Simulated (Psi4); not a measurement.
# B3LYP/6-31G(d) (Cartesian functions) run of C5H6 (cyclopentadiene)

Aim: the vertical singlet–triplet gap of C5H6 (cyclopentadiene) at B3LYP/6-31G* (Cartesian functions), from 2 runs. 

The calculation is run with Psi4 1.11.

**What was measured.**

From NIST CCCBDB, for the gas: dipole moment 0.42 D.

The runs below are set against these values where they give the same quantity.

## 1. The molecule

C5H6 has 11 atoms, charge 0, and is taken as a singlet. SMILES: `C1=CCC=C1`. The shape is that of a PBE0-D4/def2-TZVP optimisation.

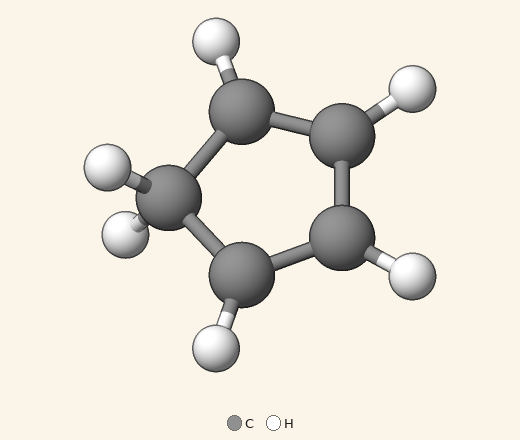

Viewed from a chosen angle; carbon grey, hydrogen white.

## 2. Energy and gradient at B3LYP/6-31G(d) (Cartesian functions)

c5h6.xyz reads:

```xyz
11
C5H6
C     -1.190900     0.435600    -0.253200
C     -0.728000     0.015400     0.934400
C      0.696000    -0.404800     0.781800
C      0.975900    -0.162000    -0.664000
C     -0.129400     0.325400    -1.248800
H     -2.189500     0.800700    -0.455900
H     -1.275300    -0.023600     1.866100
H      0.845500    -1.456900     1.058000
H      1.366100     0.173100     1.432000
H      1.927600    -0.357200    -1.138600
H     -0.232600     0.597500    -2.291400
```

c5h6_ase.py reads:

```python
import numpy as np
from ase.calculators.psi4 import Psi4
from ase.io import read

atoms = read('c5h6.xyz')
calc = Psi4(atoms=atoms, method='b3lyp', basis='6-31G*', memory='1600MB', num_threads=1, charge=0, multiplicity=1, label='psi4-calc')
calc.psi4.set_options({'puream': False, 'e_convergence': 1e-09, 'd_convergence': 1e-08, 'scf_type': 'pk', 'dft_radial_points': 99, 'dft_spherical_points': 590})
atoms.calc = calc

forces = atoms.get_forces()
print(f'energy: {atoms.get_potential_energy():.6f} eV')
print('forces / eV A^-1')
print(np.round(forces, 5))
```

On the command line:

```console
python c5h6_ase.py
```

psi4-calc.dat:

```text
[...]
  Running in c1 symmetry.
[...]
  Nuclear repulsion =  157.413912324004343
[...]
  Multiplicity = 1
[...]
  Nalpha       = 18
  Nbeta        = 18
[...]
    Number of basis functions: 87
[...]
   @RKS iter   1:  -193.76565909762056   -6.00567e-02   8.86405e-03 DIIS/ADIIS
[...]
   @RKS iter  10:  -194.10060216566205   -5.48539e-12   7.46109e-09 DIIS
[...]
    Orbital Energies [Eh]
    ---------------------
    Doubly Occupied:
       1A    -10.185599     2A    -10.176787     3A    -10.176479
       4A    -10.175216     5A    -10.175190     6A     -0.852565
       7A     -0.699288     8A     -0.698714     9A     -0.545878
      10A     -0.524936    11A     -0.509889    12A     -0.432470
      13A     -0.392350    14A     -0.368479    15A     -0.354742
      16A     -0.353867    17A     -0.294504    18A     -0.211631
[...]
  @RKS Final Energy:  -194.10060216566205
   => Energetics <=
    Nuclear Repulsion Energy =            157.4139123240043432
    One-Electron Energy =                -571.6852726197189440
    Two-Electron Energy =                 243.9314023215251837
    DFT Exchange-Correlation Energy =     -23.7606441914726361
    Empirical Dispersion Energy =           0.0000000000000000
    VV10 Nonlocal Energy =                  0.0000000000000000
    Total Energy =                       -194.1006021656620533
[...]
 Multipole Moments:
 ------------------------------------------------------------------------------------
     Multipole            Electronic (a.u.)      Nuclear  (a.u.)        Total (a.u.)
 ------------------------------------------------------------------------------------
 L = 1.  Multiply by 2.5417464519 to convert [e a0] to [Debye]
 Dipole X            :         -0.6509405            0.7609226            0.1099820
 Dipole Y            :          0.3771252           -0.4410810           -0.0639557
 Dipole Z            :         -0.7357579            0.8601215            0.1243636
 Magnitude           :                                                    0.1779120
[...]
  -Total Gradient:
     Atom            X                  Y                   Z
    ------   -----------------  -----------------  -----------------
       1        0.006481564444    -0.002623597907     0.002282669127
       2        0.004315115780     0.000264205711    -0.006837875097
       3       -0.004635958320     0.002528752898    -0.005226382000
       4       -0.006998931365     0.001411714725     0.003764939721
       5        0.001626953855    -0.002055186879     0.006918660257
       6        0.001900906122    -0.000807154958     0.000777190073
       7        0.000875341811     0.000163106729    -0.001896056875
       8       -0.000643756027     0.002096059114    -0.000918531487
       9       -0.001562883375    -0.000765608872    -0.001575991358
      10       -0.001929728716     0.000443689624     0.000722425508
      11        0.000571406587    -0.000655941045     0.001988752213
[...]
```

Standard output:

```text
energy: -5281.746413 eV
forces / eV A^-1
[[-0.3333   0.13491 -0.11738]
 [-0.22189 -0.01359  0.35162]
 [ 0.23839 -0.13003  0.26875]
 [ 0.3599  -0.07259 -0.1936 ]
 [-0.08366  0.10568 -0.35577]
 [-0.09775  0.04151 -0.03996]
 [-0.04501 -0.00839  0.0975 ]
 [ 0.0331  -0.10778  0.04723]
 [ 0.08037  0.03937  0.08104]
 [ 0.09923 -0.02282 -0.03715]
 [-0.02938  0.03373 -0.10227]]
```

Wall time 18 s (1 thread of Intel Xeon 6975P-C (Granite Rapids), shared host); peak memory 1.1 GiB.

## 3. The triplet: a single-point energy at UB3LYP/6-31G(d) (Cartesian functions)

c5h6.xyz is that of step 2.

run.py reads:

```python
import psi4

psi4.set_memory(1600000000)
psi4.set_num_threads(1)
psi4.core.set_output_file('c5h6.out', False)

with open('c5h6.xyz') as f:
    atoms = ''.join(f.readlines()[2:])
geom = psi4.geometry('0 3\n' + atoms + 'symmetry c1')

options = {'reference': 'uks', 'puream': False, 'e_convergence': 1e-09, 'd_convergence': 1e-08, 'scf_type': 'pk', 'dft_radial_points': 99, 'dft_spherical_points': 590, 'maxiter': 200}
psi4.set_options(options)

result, w = psi4.energy("b3lyp/6-31G*", return_wfn=True)
psi4.oeprop(w, "QUADRUPOLE", "WIBERG_LOWDIN_INDICES", "MULLIKEN_CHARGES")
print('E =', round(result, 9))
for k, v in sorted(psi4.core.scalar_variables().items()):
    print(f'{k:45s} {v:18.10f}')
```

On the command line:

```console
python run.py
```

c5h6.out:

```text
[...]
  Running in c1 symmetry.
[...]
  Nuclear repulsion =  157.413912324004343
[...]
  Multiplicity = 3
[...]
  Nalpha       = 19
  Nbeta        = 17
[...]
    Number of basis functions: 87
[...]
   @UKS iter   1:  -193.66594504636842    3.96574e-02   8.58557e-03 ADIIS/DIIS
[...]
   @UKS iter  13:  -193.98196186390430   -1.56319e-12   2.65247e-09 DIIS
[...]
   @S^2 Observed:                2.005900586E+00
[...]
  @UKS Final Energy:  -193.98196186390430
   => Energetics <=
    Nuclear Repulsion Energy =            157.4139123240043432
    One-Electron Energy =                -571.4044183732908095
    Two-Electron Energy =                 243.8018583828507531
    DFT Exchange-Correlation Energy =     -23.7933141974686002
    Empirical Dispersion Energy =           0.0000000000000000
    VV10 Nonlocal Energy =                  0.0000000000000000
    Total Energy =                       -193.9819618639043028
[...]
 Multipole Moments:
 ------------------------------------------------------------------------------------
     Multipole            Electronic (a.u.)      Nuclear  (a.u.)        Total (a.u.)
 ------------------------------------------------------------------------------------
 L = 1.  Multiply by 2.5417464519 to convert [e a0] to [Debye]
 Dipole X            :         -0.7638201            0.7609226           -0.0028976
 Dipole Y            :          0.4425061           -0.4410810            0.0014251
 Dipole Z            :         -0.8633641            0.8601215           -0.0032426
 Magnitude           :                                                    0.0045762
 L = 2.  Multiply by 1.3450342976 to convert [e a0^2] to [Debye ang]
 Quadrupole XX       :       -139.2996911          118.1829205          -21.1167706
 Quadrupole XY       :         33.4927223          -34.1749015           -0.6821791
[...]
  Mulliken Charges: (a.u.)
   Center  Symbol    Alpha    Beta     Spin     Total
       1     C     3.17851  2.93679  0.24172 -0.11530
       2     C     3.47235  2.65457  0.81778 -0.12692
       3     C     3.09224  3.22254 -0.13030 -0.31478
       4     C     3.47235  2.65457  0.81778 -0.12692
       5     C     3.17851  2.93680  0.24171 -0.11531
       6     H     0.42739  0.44348 -0.01609  0.12913
       7     H     0.41187  0.45419 -0.04233  0.13394
       8     H     0.46376  0.39968  0.06408  0.13656
       9     H     0.46376  0.39970  0.06406  0.13653
      10     H     0.41187  0.45419 -0.04232  0.13394
      11     H     0.42739  0.44348 -0.01609  0.12913
[...]
```

The script printed:

```text
E = -193.981961864
CURRENT ENERGY                                   -193.9819618639
CURRENT REFERENCE ENERGY                         -193.9819618639
DD SOLVATION ENERGY                                 0.0000000000
DFT FUNCTIONAL TOTAL ENERGY                      -193.9819618639
DFT TOTAL ENERGY                                 -193.9819618639
DFT VV10 ENERGY                                     0.0000000000
DFT XC ENERGY                                     -23.7933141975
GRID ELECTRONS ALPHA                               18.9999998463
GRID ELECTRONS BETA                                16.9999998150
GRID ELECTRONS TOTAL                               35.9999996614
NUCLEAR REPULSION ENERGY                          157.4139123240
ONE-ELECTRON ENERGY                              -571.4044183733
PCM POLARIZATION ENERGY                             0.0000000000
PE ENERGY                                           0.0000000000
SCF ITERATION ENERGY                             -193.9819618639
SCF ITERATIONS                                     13.0000000000
SCF TOTAL ENERGY                                 -193.9819618639
TWO-ELECTRON ENERGY                               243.8018583829
XC GRID RADIAL POINTS                              99.0000000000
XC GRID SPHERICAL POINTS                          590.0000000000
XC GRID TOTAL POINTS                           597326.0000000000
```

It took 27 s on 1 thread of Intel Xeon 6975P-C (Granite Rapids), shared host; peak memory 1 GiB.

## 4. Outcome

Level: B3LYP/6-31G* (Cartesian functions).

| quantity | value |
| --- | --- |
| singlet: total energy | -194.10060 Eh |
| singlet: dipole moment | 0.45 D |
| singlet: HOMO energy | -5.76 eV |
| singlet: LUMO energy | -0.23 eV |
| singlet: HOMO–LUMO gap | 5.53 eV |
| singlet: largest force on an atom | 0.416 eV/Å |
| triplet: total energy | -193.98196 Eh |
| triplet: dipole moment | 0.01 D |
| triplet: HOMO energy (highest over α and β) | -2.56 eV |
| triplet: ⟨S²⟩ | 2.006 |
| vertical energy of the triplet above the singlet | 3.228 eV |

**Reading.** At this shape the triplet lies 3.23 eV (74 kcal/mol) above the singlet. The largest force (singlet) is 0.42 eV/Å: the shape isn't a stationary point for this species at this level. At B3LYP/6-31G*: Experiment gives 0.42 D for the dipole moment (NIST CCCBDB), so the computed value is 0.03 D (8 %) too high.
